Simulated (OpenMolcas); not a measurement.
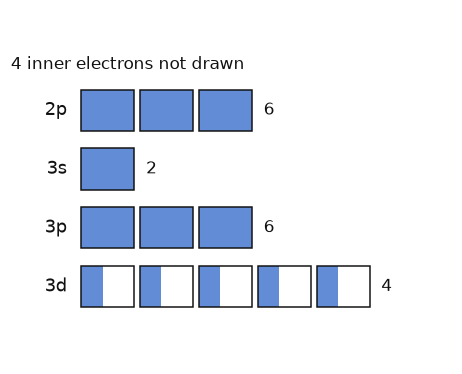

The outer shells of the leading configuration of the lowest level: a box for each of the 2l + 1 orbitals, shaded by the share of the shell that is filled, with the electron count at the right.

# Multiconfigurational calculation for Cr²⁺ (part 1 of 2)

Cr²⁺, among 4 point charges of −1 e at 1.75 Å, square (D4h), whose field is part of the energies. Computed at this level: state-averaged CASSCF, active space 4 electrons in the shell 3d, basis ANO-RCC-VDZP, DKH2 scalar Hamiltonian, spin-orbit coupling by RASSI with atomic mean-field integrals (OpenMolcas).

**Input file**
```
&GATEWAY
Coord
1

Cr 0.0 0.0 0.0
Basis=ANO-RCC-VDZP
Group=XYZ
NoMove
AngMom=0.0 0.0 0.0
AMFI
XField
2 Angstrom 0
1.750000 0.000000 0.000000 -1.000000
0.000000 1.750000 0.000000 -1.000000
&SEWARD
&RASSCF
FileOrb=start.orb
Symmetry=1
Spin=5
nActEl=4 0 0
Inactive=3 6
Ras2=5 0
CIRoot=5 5 1
SDav=5
CIMx=300
Iter=120 100
PrWF=0.3
OrbListing=Nothing
MaxOrb=0
>>> COPY $Project.JobIph JOB001
&RASSCF
FileOrb=start.orb
Symmetry=1
Spin=3
nActEl=4 0 0
Inactive=3 6
Ras2=5 0
CIRoot=45 45 1
SDav=45
CIMx=300
Iter=120 100
PrWF=0.3
OrbListing=Nothing
MaxOrb=0
>>> COPY $Project.JobIph JOB002
&RASSCF
FileOrb=start.orb
Symmetry=1
Spin=1
nActEl=4 0 0
Inactive=3 6
Ras2=5 0
CIRoot=50 50 1
SDav=50
CIMx=300
Iter=120 100
PrWF=0.3
OrbListing=Nothing
MaxOrb=0
>>> COPY $Project.JobIph JOB003
&RASSI
NrOfJobIphs=3 5 45 50
1 2 3 4 5
1 2 3 4 5 6 7 8 9 10 11 12 13 14 15 16 17 18 19 20 21 22 23 24 25 26 27
28 29 30 31 32 33 34 35 36 37 38 39 40 41 42 43 44 45
1 2 3 4 5 6 7 8 9 10 11 12 13 14 15 16 17 18 19 20 21 22 23 24 25 26 27
28 29 30 31 32 33 34 35 36 37 38 39 40 41 42 43 44 45 46 47 48 49 50
IphNames
JOB001
JOB002
JOB003
EJob
SpinOrbit
DIPRint=1.0
SOCoupling=1000.0
Subsets=2
Property=9
'ANGMOM' 1 'ANGMOM' 2 'ANGMOM' 3 'MLTPL  1' 1 'MLTPL  1' 2 'MLTPL  1' 3
'AMFI' 1 'AMFI' 2 'AMFI' 3
SOProperty=3
'ANGMOM' 1 'ANGMOM' 2 'ANGMOM' 3
```

The file start.orb holds starting orbitals from an earlier step. A driver script formed the levels outside the program, from RASSI's spin-orbit matrix and the active-space energies, averaged over the components of each term or state.

Run as:
```bash
OMP_NUM_THREADS=1 MOLCAS_MEM=1689 MOLCAS_PROJECT=a pymolcas a.inp > a.log  # once for each step of the input, in one work folder
```

**The program's output (extracts)**
```
--- SEWARD ---
Basis set label: CR.ANO-RCC...5S4P2D1F.

      Electronic valence basis set:
      ------------------
      Associated Effective Charge  24.000000 au
      Associated Actual Charge     24.000000 au
      Nuclear Model: Point charge

      Shell  nPrim  nBasis  Cartesian Spherical Contaminant
         s      21       5        X
         p      15       4        X
         d      10       2                 X
         f       6       1                 X
                  Relativistic Douglas-Kroll-Hess integrals:
                    - DKH order of Hamiltonian: 2
                    - DKH order of Properties : 0
                  Atomic mean-field integrals
--- RASSCF ---
Wave function specifications:
      -----------------------------

      Number of closed shell electrons          18
      Number of electrons in active shells       4
      Max number of holes in RAS1 space          0
      Max nr of electrons in RAS3 space          0
      Number of inactive orbitals                9
      Number of active orbitals                  5
      Number of secondary orbitals              20
      Spin quantum number                      2.0
      State symmetry                             1
Orbital specifications:
      -----------------------

      Symmetry species                           1   2
                                                ag  au
      Frozen orbitals                            0   0
      Inactive orbitals                          3   6
      Active orbitals                            5   0
      RAS1 orbitals                              0   0
      RAS2 orbitals                              5   0
      RAS3 orbitals                              0   0
      Secondary orbitals                         7  13
      Deleted orbitals                           0   0
      Number of basis functions                 15  19
      Number of CSFs                             5
      Number of root(s) required                 5
      Iter CI   SX   CI       RASSCF       Energy    max ROT     max BLB   max BLB  Level Ln srch  Step   QN
          iter iter root      energy       change     param      element    value   shift minimum  type update
 Nr of preliminary CI iterations:   1
      Total energies have been shifted. Add                -1000.00 au
        1   1    7    0   -51.22298749    0.00E+00   1.34E-01*   4  10 2 -1.82E-01*  0.37   0.00    SX    NO
        2   1    7    0   -51.28795944   -6.50E-02* -7.05E-02    6  12 2  1.39E-01*  0.52   0.00    SX    NO
        3   1    7    0   -51.29944742   -1.15E-02*  3.14E-02    4  10 2 -3.60E-02*  0.44   0.00    SX    NO
        4   1    6    0   -51.30177819   -2.33E-03* -2.55E-02    6  12 2  1.75E-02*  0.47   0.00    SX    NO
        5   1    6    0   -51.30243585   -6.58E-04*  2.28E-02    4  10 2 -7.75E-03*  0.45   1.14    QN   YES
        6   1    6    0   -51.30273304   -2.97E-04*  1.66E-02    5  11 2 -5.33E-03*  0.45   1.75    LS   YES
        7   1    5    0   -51.30279970   -6.67E-05*  1.03E-03    6  12 2 -4.24E-03*  0.44   1.04    QN   YES
        8   1    5    0   -51.30281131   -1.16E-05* -5.29E-04    6  12 2 -5.71E-04*  0.45   1.23    QN   YES
        9   1    4    0   -51.30281234   -1.03E-06* -1.47E-04    6  13 1 -1.35E-04*  0.45   1.16    QN   YES
       10   1    4    0   -51.30281239   -4.70E-08*  1.49E-05    6  12 2  4.17E-05   0.45   1.10    QN   YES
       11   1    3    0   -51.30281239   -1.15E-09  -3.14E-06    6  12 2  6.14E-06   0.45   1.17    QN   YES
      Convergence after 11 iterations
       12   1    3    0   -51.30281239   -6.41E-11  -3.14E-06    8  15 1  1.10E-06   0.45   1.17    QN   YES
      Natural orbitals and occupation numbers for root  1
      sym 1:   1.000000   1.000000   1.000000   1.000000  -0.000000
      Natural orbitals and occupation numbers for root  2
      sym 1:   0.000000   1.000000   1.000000   1.000000   1.000000
      Natural orbitals and occupation numbers for root  3
      sym 1:   1.000000   0.000000   1.000000   1.000000   1.000000
::    RASSCF root number  1 Total energy:  -1051.34817381
::    RASSCF root number  2 Total energy:  -1051.32337715
::    RASSCF root number  3 Total energy:  -1051.28580583
::    RASSCF root number  4 Total energy:  -1051.28580583
::    RASSCF root number  5 Total energy:  -1051.27089935
--- RASSCF ---
Wave function specifications:
      -----------------------------

      Number of closed shell electrons          18
      Number of electrons in active shells       4
      Max number of holes in RAS1 space          0
      Max nr of electrons in RAS3 space          0
      Number of inactive orbitals                9
      Number of active orbitals                  5
      Number of secondary orbitals              20
      Spin quantum number                      1.0
      State symmetry                             1
Orbital specifications:
      -----------------------

      Symmetry species                           1   2
                                                ag  au
      Frozen orbitals                            0   0
      Inactive orbitals                          3   6
      Active orbitals                            5   0
      RAS1 orbitals                              0   0
      RAS2 orbitals                              5   0
      RAS3 orbitals                              0   0
      Secondary orbitals                         7  13
      Deleted orbitals                           0   0
      Number of basis functions                 15  19
      Number of CSFs                            45
      Number of root(s) required                45
      Iter CI   SX   CI       RASSCF       Energy    max ROT     max BLB   max BLB  Level Ln srch  Step   QN
          iter iter root      energy       change     param      element    value   shift minimum  type update
 Nr of preliminary CI iterations:   1
      Total energies have been shifted. Add                -1000.00 au
        1   1    5    0   -51.16887197    0.00E+00   1.58E-02    8  15 1 -1.64E-02*  0.42   0.00    SX    NO
        2   1    6    0   -51.17014078   -1.27E-03* -3.23E-03    4  12 2 -1.96E-02*  0.39   0.00    SX    NO
        3   1    6    0   -51.17031241   -1.72E-04*  3.82E-03    5  11 2  3.36E-03*  0.40   0.00    SX    NO
        4   1    5    0   -51.17034232   -2.99E-05* -6.21E-04    4  12 2 -3.39E-03*  0.39   0.00    SX    NO
        5   1    5    0   -51.17034854   -6.22E-06* -8.67E-04    4  12 2  9.96E-04*  0.40   0.75    QN   YES
        6   1    4    0   -51.17035023   -1.69E-06*  7.90E-04    6   9 1 -2.21E-04*  0.40   1.26    QN   YES
        7   1    4    0   -51.17035052   -2.88E-07*  3.21E-04    6   9 1 -7.81E-05   0.40   1.41    LS   YES
        8   1    4    0   -51.17035055   -2.62E-08*  1.23E-04    6  10 2 -1.08E-04*  0.40   1.00    QN   YES
        9   1    4    0   -51.17035058   -3.05E-08* -5.80E-05    4  11 1  2.30E-05   0.40   1.43    QN   YES
       10   1    3    0   -51.17035058   -3.68E-09  -1.75E-06    4  12 2  6.39E-06   0.40   1.04    QN   YES
      Convergence after 10 iterations
       11   1    3    0   -51.17035058   -3.68E-11  -1.75E-06    4  12 2  1.51E-06   0.40   1.04    QN   YES
      Natural orbitals and occupation numbers for root  1
      sym 1:   1.006199   0.992681   0.989407   0.019032   0.992681
      Natural orbitals and occupation numbers for root  2
      sym 1:   0.968640   0.506471   1.511592   0.068389   0.944907
      Natural orbitals and occupation numbers for root  3
      sym 1:   0.968640   0.944907   1.511592   0.068389   0.506471
::    RASSCF root number  1 Total energy:  -1051.25634934
::    RASSCF root number  2 Total energy:  -1051.25612703
::    RASSCF root number  3 Total energy:  -1051.25612703
::    RASSCF root number  4 Total energy:  -1051.25173540
::    RASSCF root number  5 Total energy:  -1051.24307325
::    RASSCF root number  6 Total energy:  -1051.24103902
::    RASSCF root number  7 Total energy:  -1051.24103902
::    RASSCF root number  8 Total energy:  -1051.23816097
::    RASSCF root number  9 Total energy:  -1051.23243596
::    RASSCF root number 10 Total energy:  -1051.23149526
::    RASSCF root number 11 Total energy:  -1051.22987654
::    RASSCF root number 12 Total energy:  -1051.22987654
::    RASSCF root number 13 Total energy:  -1051.22519312
::    RASSCF root number 14 Total energy:  -1051.22519312
::    RASSCF root number 15 Total energy:  -1051.22120887
::    RASSCF root number 16 Total energy:  -1051.21772830
::    RASSCF root number 17 Total energy:  -1051.20939166
::    RASSCF root number 18 Total energy:  -1051.20939166
::    RASSCF root number 19 Total energy:  -1051.20790739
::    RASSCF root number 20 Total energy:  -1051.20242137
::    RASSCF root number 21 Total energy:  -1051.19841061
::    RASSCF root number 22 Total energy:  -1051.19841061
::    RASSCF root number 23 Total energy:  -1051.19310566
::    RASSCF root number 24 Total energy:  -1051.19208896
::    RASSCF root number 25 Total energy:  -1051.18630702
::    RASSCF root number 26 Total energy:  -1051.18630702
::    RASSCF root number 27 Total energy:  -1051.17216967
::    RASSCF root number 28 Total energy:  -1051.17143189
::    RASSCF root number 29 Total energy:  -1051.16869640
::    RASSCF root number 30 Total energy:  -1051.16869640
--- RASSCF ---
Wave function specifications:
      -----------------------------

      Number of closed shell electrons          18
      Number of electrons in active shells       4
      Max number of holes in RAS1 space          0
      Max nr of electrons in RAS3 space          0
      Number of inactive orbitals                9
      Number of active orbitals                  5
      Number of secondary orbitals              20
      Spin quantum number                      0.0
      State symmetry                             1
Orbital specifications:
      -----------------------

      Symmetry species                           1   2
                                                ag  au
      Frozen orbitals                            0   0
      Inactive orbitals                          3   6
      Active orbitals                            5   0
      RAS1 orbitals                              0   0
      RAS2 orbitals                              5   0
      RAS3 orbitals                              0   0
      Secondary orbitals                         7  13
      Deleted orbitals                           0   0
      Number of basis functions                 15  19
      Number of CSFs                            50
      Number of root(s) required                50
      Iter CI   SX   CI       RASSCF       Energy    max ROT     max BLB   max BLB  Level Ln srch  Step   QN
          iter iter root      energy       change     param      element    value   shift minimum  type update
 Nr of preliminary CI iterations:   1
      Total energies have been shifted. Add                -1000.00 au
        1   1    5    0   -51.10485125    0.00E+00   8.52E-03    7  15 1 -9.03E-03*  0.39   0.00    SX    NO
        2   1    6    0   -51.10515706   -3.06E-04* -1.97E-03    4  12 2 -9.96E-03*  0.37   0.00    SX    NO
        3   1    6    0   -51.10520029   -4.32E-05* -2.07E-03    5  11 2  2.07E-03*  0.38   0.00    SX    NO
        4   1    5    0   -51.10520852   -8.22E-06* -4.45E-04    4  12 2 -1.88E-03*  0.38   0.00    SX    NO
        5   1    5    0   -51.10521038   -1.86E-06* -4.22E-04    4  12 2  6.56E-04*  0.38   0.71    QN   YES
        6   1    4    0   -51.10521093   -5.59E-07*  3.11E-04    6   9 1 -9.99E-05   0.38   1.14    QN   YES
        7   1    4    0   -51.10521099   -5.35E-08*  2.35E-04    6   9 1 -4.19E-05   0.38   1.60    QN   YES
        8   1    4    0   -51.10521100   -1.42E-08* -1.91E-05    4  11 1  8.99E-06   0.38   1.09    QN   YES
        9   1    3    0   -51.10521100   -4.11E-10  -2.17E-06    4   9 2 -2.97E-06   0.38   1.25    QN   YES
      Convergence after  9 iterations
       10   1    3    0   -51.10521100   -3.07E-11  -2.17E-06    4  12 2  6.28E-07   0.38   1.25    QN   YES
      Natural orbitals and occupation numbers for root  1
      sym 1:   1.067501   1.041430   0.087709   1.067501   0.735859
      Natural orbitals and occupation numbers for root  2
      sym 1:   1.178559   0.039016   1.051818   0.953813   0.776794
      Natural orbitals and occupation numbers for root  3
      sym 1:   1.178559   1.051818   0.039016   0.776794   0.953813
::    RASSCF root number  1 Total energy:  -1051.21478966
::    RASSCF root number  2 Total energy:  -1051.21394266
::    RASSCF root number  3 Total energy:  -1051.21394266
::    RASSCF root number  4 Total energy:  -1051.21321543
::    RASSCF root number  5 Total energy:  -1051.19840950
::    RASSCF root number  6 Total energy:  -1051.19657990
::    RASSCF root number  7 Total energy:  -1051.19530293
::    RASSCF root number  8 Total energy:  -1051.19376292
::    RASSCF root number  9 Total energy:  -1051.19376292
::    RASSCF root number 10 Total energy:  -1051.19152354
::    RASSCF root number 11 Total energy:  -1051.18652093
::    RASSCF root number 12 Total energy:  -1051.18652093
::    RASSCF root number 13 Total energy:  -1051.18628030
::    RASSCF root number 14 Total energy:  -1051.17971941
::    RASSCF root number 15 Total energy:  -1051.17648400
::    RASSCF root number 16 Total energy:  -1051.17117168
::    RASSCF root number 17 Total energy:  -1051.17117168
::    RASSCF root number 18 Total energy:  -1051.16809081
::    RASSCF root number 19 Total energy:  -1051.16328851
::    RASSCF root number 20 Total energy:  -1051.16328851
::    RASSCF root number 21 Total energy:  -1051.15624569
::    RASSCF root number 22 Total energy:  -1051.15193763
::    RASSCF root number 23 Total energy:  -1051.14108066
::    RASSCF root number 24 Total energy:  -1051.14041277
::    RASSCF root number 25 Total energy:  -1051.13534816
::    RASSCF root number 26 Total energy:  -1051.13157324
::    RASSCF root number 27 Total energy:  -1051.13157324
::    RASSCF root number 28 Total energy:  -1051.12429116
::    RASSCF root number 29 Total energy:  -1051.12076855
::    RASSCF root number 30 Total energy:  -1051.12076855
```

(Continued in part 2.) Outcome of the run: converged.

The OpenMolcas run behind this took 37 s (wall time) on one thread of Arm Neoverse N1. The host was shared with other jobs, which can slow a run.
